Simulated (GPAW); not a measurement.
# The Ti L₃ edge of TiAg, by direction of the field

TiAg in the tetragonal space group P4/mmm; a = 2.902 Å and c = 4.077 Å. The absorbing Ti atom has eight Ag at 2.89 Å and four Ti at 2.90 Å as nearest neighbours. GPAW gave the spectrum, with PBE and dipole transitions into the empty bands. One of the 16 atoms of the repeated cell carries a core hole, and the excited electron sits in the lowest empty state. The lines are broadened by a Gaussian of 0.9 eV full width that widens to 3.5 eV at 25 eV.

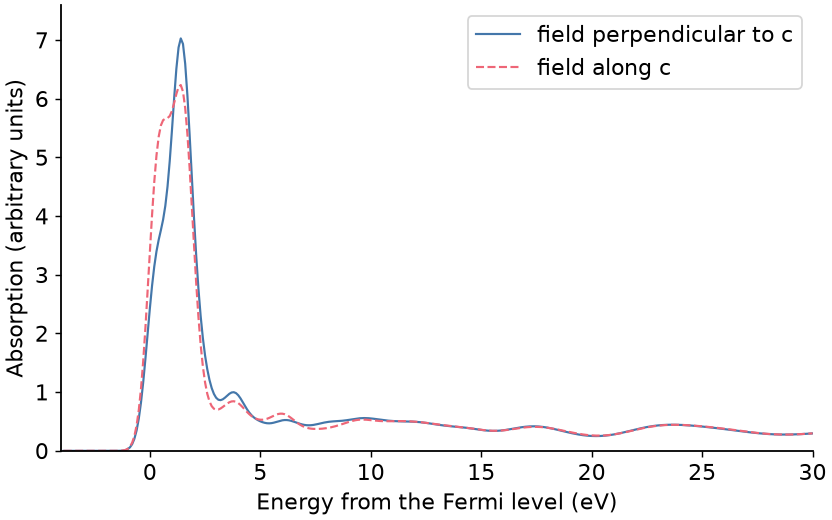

The highest maximum belongs to the field perpendicular to c, at 1.4 eV; the curve for the field along c peaks at 1.4 eV with 89 % of that height. Only the L₃ part is shown: the L₂ edge isn't added. The coupling between the 2p hole and the 3d electrons, which reshapes the L edges of such metals, is left out. Only 7.1 Å part a hole from its images, so a larger cell could change the shape somewhat. Part of the fall towards the end of the range may be lost weight, since the method's partial waves grow incomplete there.

Values given without a source come from calculations.

Measured cost of the runs behind these results (GPAW, PBE, TiAg, cutoff 430 eV), all on 4 MPI ranks of Intel Xeon 6975P-C (Granite Rapids), shared host:

| run | atoms | k-mesh | spectrum's k-mesh | empty bands | core hole | wall time |
| --- | --- | --- | --- | --- | --- | --- |
| SCF | 2 | 9×9×6 | – | – | – | 5.9 s |
| core-level spectrum | 16 | 4×4×4 | 5×5×5 | 206 | XCH | 9.8 min |
